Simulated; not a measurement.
# AlH₅SSi₂: single points with varied inputs, part 2 of 2

Gaussian basis; the settings change from run to run.

### 9 PBE0/def2-TZVP

This run has atoms shaken by 0.15 Å, a grid of angular degree 23, D3(BJ) with three-body dispersion, relativity set to scalar, the search for lower states set to off.

in.yaml reads:

```yaml
crystal:
  periodic: [false, false, false]
  atoms:
    - {symbol: Si, position_ang: [-0.822318, 1.376601, -0.134694]}
    - {symbol: Si, position_ang: [0.547858, -0.155895, -0.412708]}
    - {symbol: Al, position_ang: [1.165493, -2.064272, 0.796330]}
    - {symbol: S, position_ang: [-0.772131, -2.101792, -0.733774]}
    - {symbol: H, position_ang: [-1.793372, 1.844654, -0.937817]}
    - {symbol: H, position_ang: [-1.369201, 1.293390, 1.335507]}
    - {symbol: H, position_ang: [0.075933, 2.749623, 0.085078]}
    - {symbol: H, position_ang: [1.326275, 0.139838, -1.760314]}
    - {symbol: H, position_ang: [1.684107, -2.917693, 1.915325]}
basis:
  gaussian: {orbitals: def2-TZVP, final_grid: {core_spheres: 8, valence_spheres: 7, degree: 23}}
hamiltonian: {xc: {name: PBE0}, dispersion: d3bjatm, pseudopotentials: {relativity: scalar}}
scf: {lower_state_search: off}
output: {forces: true}
```

Started as:

```sh
> dft run in.yaml --threads 2 --pin off --events-out ev --progress --plain --max-ram 4352MiB
```

Standard output:

```text
Functional definition: PBE0
  name "PBE0"
  cite "Adamo & Barone, J. Chem. Phys. 110, 6158 (1999) doi:10.1063/1.478522"
  cite "Perdew, Burke & Ernzerhof, Phys. Rev. Lett. 77, 3865 (1996) doi:10.1103/PhysRevLett.77.3865"
  parent pbe
  parameter a = 0.25
  parameter kappa = 0.804
  parameter beta = 0.06672455060314922
  exchange = (1 - a)*pbe_x(kappa = kappa, mu = beta*pi^2/3) + a*exact_x
  correlation = pbe_c(beta = beta)
these checks for a lower state are left out or cut short: stability, starts, cluster_reference, orbital_swaps, neighbouring_geometries, increment
1306 factors; their error is unknown
mean field evaluation 1: about -33320.0412 eV, gradient 2.3e1 eV
mean field evaluation 2: about -33315.0697 eV, gradient 4.5e1 eV
mean field evaluation 4: about -33321.9390 eV, gradient 3.7e0 eV
mean field evaluation 8: about -33321.9817 eV, gradient 4.6e-2 eV
mean field evaluation 16: about -33322.0842 eV, gradient 6.3e-5 eV
mean field -33322.08420691 eV, -1224.5640080841 hartree, gradient 2.8e-6 eV, S^2 0.000000; 0 other end points of the search recorded, 0 dependent functions left out
the calculation of the forces begins
reference -33322.08424659 eV, -1224.5640095423 hartree; 31, 31 occupied and 147, 147 virtual orbitals, 1306 factors
Total energy: -33322.32861194 eV, -1224.5729898031 hartree
Relativity: scalar
Atom 0 at    -0.822318     1.376601    -0.134694 Å, force     0.665881     4.291671     5.070096 eV/Å
Atom 1 at     0.547858    -0.155895    -0.412708 Å, force     2.240421    -3.737899    -2.696956 eV/Å
Atom 2 at     1.165493    -2.064272     0.796330 Å, force    -2.603456     0.709540    -1.955074 eV/Å
Atom 3 at    -0.772131    -2.101792    -0.733774 Å, force     2.744550     0.830074     1.683318 eV/Å
Atom 4 at    -1.793372     1.844654    -0.937817 Å, force    -2.464677     0.586790    -2.355165 eV/Å
Atom 5 at    -1.369201     1.293390     1.335507 Å, force     0.159950    -0.174051    -1.155240 eV/Å
Atom 6 at     0.075933     2.749623     0.085078 Å, force    -0.780828    -1.526964    -0.376864 eV/Å
Atom 7 at     1.326275     0.139838    -1.760314 Å, force    -0.472850    -0.277705     1.092708 eV/Å
Atom 8 at     1.684107    -2.917693     1.915325 Å, force     0.511011    -0.701456     0.693178 eV/Å
Dipole moment:     0.548217    -0.155614     0.304271 e Å
Checks for a lower state left out: stability, starts, cluster_reference, orbital_swaps, neighbouring_geometries, increment
```

It took 3.9 s on 2 threads of Arm Neoverse V1, shared host.

Largest force 6.676 eV/Å, dipole 3.10 D.

### 10 SVWN5/x2c-TZVPPall

This run has unrestricted orbitals.

in.yaml reads:

```yaml
crystal:
  periodic: [false, false, false]
  atoms:
    - {symbol: Si, position_ang: [-0.695110, 1.596505, 0.010464]}
    - {symbol: Si, position_ang: [0.609231, -0.251488, -0.552392]}
    - {symbol: Al, position_ang: [0.901732, -2.134378, 0.778218]}
    - {symbol: S, position_ang: [-0.618970, -2.084409, -0.764300]}
    - {symbol: H, position_ang: [-1.654857, 1.934683, -1.075667]}
    - {symbol: H, position_ang: [-1.458533, 1.283298, 1.247703]}
    - {symbol: H, position_ang: [0.172558, 2.779302, 0.265823]}
    - {symbol: H, position_ang: [1.426781, 0.002545, -1.772800]}
    - {symbol: H, position_ang: [1.405767, -3.172458, 1.845851]}
basis:
  gaussian: {orbitals: x2c-TZVPPall}
magnetization: {spin_polarized: true, initial_magnetization: 0}
hamiltonian: {xc: {name: SVWN5}}
output: {forces: true}
```

Same command.

Standard output:

```text
Functional definition: SVWN5
  name "SVWN5"
  cite "Dirac, Proc. Camb. Phil. Soc. 26, 376 (1930) doi:10.1017/S0305004100016108"
  cite "Slater, Phys. Rev. 81, 385 (1951) doi:10.1103/PhysRev.81.385"
  cite "Vosko, Wilk & Nusair, Can. J. Phys. 58, 1200 (1980) doi:10.1139/p80-159"
  exchange = slater_x
  correlation = vwn5_c
1458 factors; their error is unknown
mean field evaluation 1: about -33211.8656 eV, gradient 2.1e1 eV
mean field evaluation 2: about -33207.1651 eV, gradient 3.6e1 eV
mean field evaluation 4: about -33215.0725 eV, gradient 4.2e0 eV
mean field evaluation 8: about -33215.1730 eV, gradient 1.5e-1 eV
mean field evaluation 16: about -33215.1366 eV, gradient 1.8e-4 eV
mean field -33215.13657348 eV, -1220.6337550474 hartree, gradient 5.3e-6 eV, S^2 0.000000; 0 other end points of the search recorded, 0 dependent functions left out
the calculation of the forces begins
reference -33215.13662068 eV, -1220.6337567818 hartree; 31, 31 occupied and 207, 207 virtual orbitals, 1458 factors
Total energy: -33215.13662068 eV, -1220.6337567818 hartree
Relativity: scalar
Atom 0 at    -0.695110     1.596505     0.010464 Å, force     0.176624    -0.253937    -0.076927 eV/Å
Atom 1 at     0.609231    -0.251488    -0.552392 Å, force    -0.165369     0.060614     0.231856 eV/Å
Atom 2 at     0.901732    -2.134378     0.778218 Å, force    -0.076238     0.159525    -0.160765 eV/Å
Atom 3 at    -0.618970    -2.084409    -0.764300 Å, force     0.050496    -0.004284     0.044852 eV/Å
Atom 4 at    -1.654857     1.934683    -1.075667 Å, force    -0.089633     0.032436    -0.099498 eV/Å
Atom 5 at    -1.458533     1.283298     1.247703 Å, force    -0.065461    -0.030769     0.106974 eV/Å
Atom 6 at     0.172558     2.779302     0.265823 Å, force     0.077018     0.102313     0.021164 eV/Å
Atom 7 at     1.426781     0.002545    -1.772800 Å, force     0.073221     0.016100    -0.132743 eV/Å
Atom 8 at     1.405767    -3.172458     1.845851 Å, force     0.019342    -0.081998     0.065088 eV/Å
Dipole moment:     0.255810    -0.010938     0.244973 e Å
```

It took 4.5 s on 2 threads of Arm Neoverse V1, shared host.

Largest force 0.319 eV/Å, dipole 1.70 D, ⟨S²⟩ 0.000.

### 11 All runs side by side

| level | charge | multiplicity | geometry | functions | energy (eV) | time |
| --- | --- | --- | --- | --- | --- | --- |
| r2SCAN/def2-TZVPD | -1 | 2 | relaxed | 220 | -33268.540 | 46 s |
| r2SCAN/aug-cc-pVDZ | 0 | 1 | relaxed | 153 | -33266.866 | 11 s |
| CAM-B3LYP/aug-pcseg-2 | 0 | 1 | shaken | 315 | -33268.685 | 22 s |
| CCSD(T)/cc-pVDZ | 0 | 1 | shaken, point charge | 97 | -33212.732 | 4 s |
| PBEsol/def2-mTZVP | 0 | 1 | relaxed | 103 | -33193.259 | 8.5 s |
| r2SCAN0/aug-pcseg-2 | 0 | 1 | relaxed | 315 | -33267.980 | 17 s |
| r2SCAN50/6-31++G** | 0 | 3 | relaxed | 122 | -33261.542 | 61 s |
| PBE0/def2-TZVP | 0 | 1 | shaken | 178 | -33322.329 | 3.9 s |
| SVWN5/x2c-TZVPPall | 0 | 1 | relaxed | 238 | -33215.137 | 4.5 s |

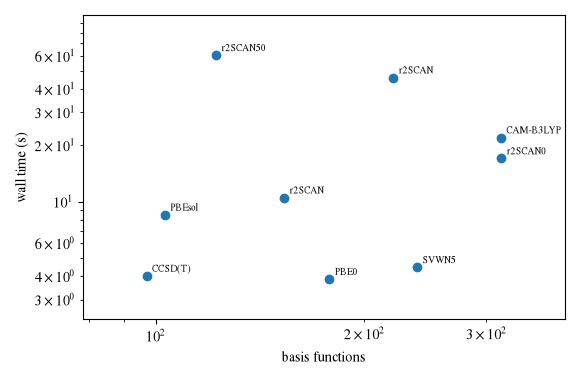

Wall time against the number of basis functions (shared host).

### 12 Outcome

What follows sums up all 2 parts.

| quantity | value |
| --- | --- |
| runs | 9 |
| quickest | PBE0/def2-TZVP, 3.9 s |
| slowest | r2SCAN50/6-31++G**, 61 s |
| spread of total energies, same state and geometry | 74.7 eV |
| dipole, same state and geometry | 1.70 to 1.97 D |

In words: r2SCAN50/6-31++G** took 16 times as long as PBE0/def2-TZVP. The jobs differ in tasks and options as well as level. Total energies at one charge and spin differ by 75 eV between levels, so only differences within one level mean anything. Some of these runs are scalar-relativistic and others not, which shifts the totals of all-electron atoms past neon by eV; core potentials, where a basis has them, take the core out of the total altogether. At the PBE0-D4/def2-TZVP geometry and in the same state, runs without warnings or point charges leave forces up to 0.80 eV/Å (r2SCAN/aug-cc-pVDZ), against 9.8 eV/Å where the atoms were moved. At that geometry and state the dipole changes by 15 % between the lowest and highest value.
